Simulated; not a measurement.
# C₂H₆BClO: trial inputs and their diagnosis

3 inputs were typed for C₂H₆BClO. Each is run as it stands; the log then has to tell whether the result can be used.

Method: the settings change from run to run; program: unnamed code, Gaussian basis.

### 1 The geometry

An earlier PBE0-D4 in a triple-zeta def2 set relaxation fixed the geometry.

11 atoms, charge 0, spin multiplicity 1.

Atoms are counted from 1 here; the program's logs count them from 0.

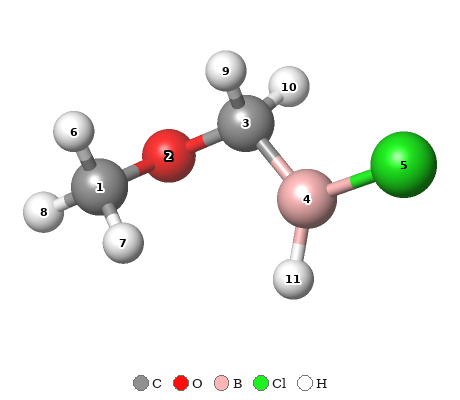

The structure; carbon grey, oxygen red, boron pink, chlorine green, hydrogen white; atoms are numbered from 1 in the order of the file.

### 2 Attempt 1

in.yaml reads:

```yaml
crystal:
  periodic: [false, false, false]
  atoms:
    - {symbol: C, position_ang: [-1.430536, 0.238104, -0.646575]}
    - {symbol: O, position_ang: [-0.533130, -0.835637, -0.616851]}
    - {symbol: C, position_ang: [0.773752, -0.427065, -0.282360]}
    - {symbol: B, position_ang: [0.998711, -0.050664, 1.216767]}
    - {symbol: Cl, position_ang: [2.588634, 0.470145, 1.719623]}
    - {symbol: H, position_ang: [-1.146724, 0.976511, -1.410696]}
    - {symbol: H, position_ang: [-1.487431, 0.752088, 0.323844]}
    - {symbol: H, position_ang: [-2.415590, -0.161244, -0.888414]}
    - {symbol: H, position_ang: [1.121856, 0.383441, -0.947077]}
    - {symbol: H, position_ang: [1.438394, -1.274138, -0.505334]}
    - {symbol: H, position_ang: [0.157467, -0.128541, 2.057575]}
basis:
  gaussian: {orbitals: x2c-TZVPPall}
hamiltonian: {xc: {name: HF}, dispersion: d4}
output: {forces: true}
```

Started as:

```console
$ dft run in.yaml --threads 4 --pin off --events-out ev --progress --plain --max-ram 10444MiB
```

The program printed, shortened:

```text
Functional definition: HF
  name "HF"
  cite "Fock, Z. Phys. 61, 126 (1930) doi:10.1007/BF01340294"
  parent pbe
[...]
1579 factors; their error is unknown
[...]
mean field -17411.78211667 eV, -639.8711906580 hartree, gradient 1.5e-5 eV, S^2 0.000000; 0 other end points of the search recorded, 0 dependent functions left out
[...]
reference -17411.78211667 eV, -639.8711906580 hartree; 24, 24 occupied and 226, 226 virtual orbitals, 1579 factors
Total energy: -17412.52420145 eV, -639.8984617705 hartree
Relativity: scalar
Atom 0 at    -1.430536     0.238104    -0.646575 Å, force    -0.138459    -0.057656    -0.043507 eV/Å
Atom 1 at    -0.533130    -0.835637    -0.616851 Å, force     0.207379     0.776210     0.186850 eV/Å
Atom 2 at     0.773752    -0.427065    -0.282360 Å, force     0.136862    -0.324528    -0.699113 eV/Å
Atom 3 at     0.998711    -0.050664     1.216767 Å, force    -0.484593    -0.089386     0.308843 eV/Å
Atom 4 at     2.588634     0.470145     1.719623 Å, force     0.274904     0.096025     0.050807 eV/Å
Atom 5 at    -1.146724     0.976511    -1.410696 Å, force    -0.081933    -0.328855     0.291114 eV/Å
Atom 6 at    -1.487431     0.752088     0.323844 Å, force     0.038953    -0.237533    -0.378476 eV/Å
Atom 7 at    -2.415590    -0.161244    -0.888414 Å, force     0.338548     0.162053     0.087854 eV/Å
Atom 8 at     1.121856     0.383441    -0.947077 Å, force    -0.214200    -0.313029     0.287275 eV/Å
Atom 9 at     1.438394    -1.274138    -0.505334 Å, force    -0.253349     0.302379     0.109192 eV/Å
Atom 10 at     0.157467    -0.128541     2.057575 Å, force     0.175890     0.014320    -0.200838 eV/Å
Dipole moment:    -0.131016     0.188286    -0.086132 e Å
```

Wall time 2.4 s (4 threads of Intel Xeon Platinum 8488C, shared host); peak memory 0.75 GiB.

The program accepted this input and the run converged.

### 3 Attempt 2

in.yaml reads:

```yaml
crystal:
  periodic: [false, false, false]
  atoms:
    - {symbol: C, position_ang: [-1.439530, 0.210080, -0.663016]}
    - {symbol: O, position_ang: [-0.547574, -0.853215, -0.602501]}
    - {symbol: C, position_ang: [0.819988, -0.465980, -0.280788]}
    - {symbol: B, position_ang: [1.016639, -0.051984, 1.184527]}
    - {symbol: Cl, position_ang: [2.607935, 0.464205, 1.732131]}
    - {symbol: H, position_ang: [-1.202935, 0.964942, -1.427037]}
    - {symbol: H, position_ang: [-1.475428, 0.812211, 0.301401]}
    - {symbol: H, position_ang: [-2.486195, -0.110418, -0.883927]}
    - {symbol: H, position_ang: [1.119444, 0.436483, -0.983867]}
    - {symbol: H, position_ang: [1.378468, -1.269876, -0.478381]}
    - {symbol: H, position_ang: [0.156127, -0.143909, 2.071640]}
basis:
  gaussian: {orbitals: def2-TZVP}
total_charge: 1
magnetization: {spin_polarized: true, initial_magnetization: 1}
hamiltonian: {xc: {name: PBE1PBE}}
```

The command is unchanged.

The program printed:

```text
Error: YAML parse error: error: line 19 column 19: hamiltonian.xc: no functional is named "PBE1PBE"; the names, which are not case-sensitive, are SVWN5, SPW92, PBE, PBE0, PBEsol, revPBE, revPBE0, RPBE, rPW86-PBE, HSE06, wPBEh, LC-wPBE, HISS, HF, BLYP, B3LYP, B3LYP5, BHLYP, CAM-B3LYP, r2SCAN, r2SCANh, r2SCAN0, r2SCAN50, B97, wB97, wB97X, wB97X-V, B97M-V, wB97M-V, B2PLYP, B2GP-PLYP, PBE0-DH, PBE-QIDH
  --> <input>:19:19
   |
17 | total_charge: 1
18 | magnetization: {spin_polarized: true, initial_magnetization: 1}
19 | hamiltonian: {xc: {name: PBE1PBE}}
   |                   ^ hamiltonian.xc: no functional is named "PBE1PBE"; the names, which are not case-sensitive, are SVWN5, SPW92, PBE, PBE0, PBEsol, revPBE, revPBE0, RPBE, rPW86-PBE, HSE06, wPBEh, LC-wPBE, HISS, HF, BLYP, B3LYP, B3LYP5, BHLYP, CAM-B3LYP, r2SCAN, r2SCANh, r2SCAN0, r2SCAN50, B97, wB97, wB97X, wB97X-V, B97M-V, wB97M-V, B2PLYP, B2GP-PLYP, PBE0-DH, PBE-QIDH
```

It took 0.05 s on 4 threads of Intel Xeon Platinum 8488C, shared host.

Diagnosis: The program refused the input. The method's name isn't one that the program takes here. It also asks for charge 1 and multiplicity 2, another species or state than the molecule above. Its coordinates are also moved off the relaxed structure (shortest distance 1.00 Å, against 1.09 Å), and have to be restored too. To mend it, name a functional that the program knows, and set charge and spin to those of the species named.

### 4 Attempt 3

in.yaml reads:

```yaml
crystal:
  periodic: [false, false, false]
  atoms:
    - {symbol: C, position_ang: [-1.434479, 0.316122, -0.581440]}
    - {symbol: O, position_ang: [-0.622700, -0.782227, -0.458107]}
    - {symbol: C, position_ang: [0.764688, -0.473098, -0.249984]}
    - {symbol: B, position_ang: [1.067932, -0.178761, 1.132780]}
    - {symbol: Cl, position_ang: [2.625092, 0.471317, 1.544550]}
    - {symbol: H, position_ang: [-1.244703, 1.134625, -1.395115]}
    - {symbol: H, position_ang: [-1.377200, 0.742599, 0.505720]}
    - {symbol: H, position_ang: [-2.345852, -0.058395, -1.071157]}
    - {symbol: H, position_ang: [1.110795, 0.234086, -0.992254]}
    - {symbol: H, position_ang: [1.072733, -1.190812, -0.798390]}
    - {symbol: H, position_ang: [-0.012379, -0.103751, 1.967101]}
basis:
  gaussian: {orbitals: def2-SVPD}
magnetization: {spin_polarized: true, initial_magnetization: 1}
hamiltonian: {xc: {name: RPBE}, dispersion: d3bj}
```

Same command.

The program printed:

```text
Error: a molecule whose nuclei and cores have a total charge of 48 cannot have a net charge of 0 together with 1 unpaired electrons
```

It took 0.05 s on 4 threads of Intel Xeon Platinum 8488C, shared host.

**Diagnosis.** The program refused the input. The number of unpaired electrons doesn't fit the electron count. Its coordinates are also moved off the relaxed structure (shortest distance 0.95 Å, against 1.09 Å), and have to be restored too. Fix: make charge and initial_magnetization agree: an even electron count takes an even number of unpaired electrons.

### 5 Summary

```tsv
attempt	level	ended	cause	time
1	HF/x2c-TZVPPall	converged		2.4 s
2	PBE1PBE/def2-TZVP	refused	the method's name isn't one that the program takes here	0.05 s
3	RPBE/def2-SVPD	refused	the number of unpaired electrons doesn't fit the electron count	0.05 s
```

**Reading.** 1 converged, 2 refused. A refusal costs next to no computing time.
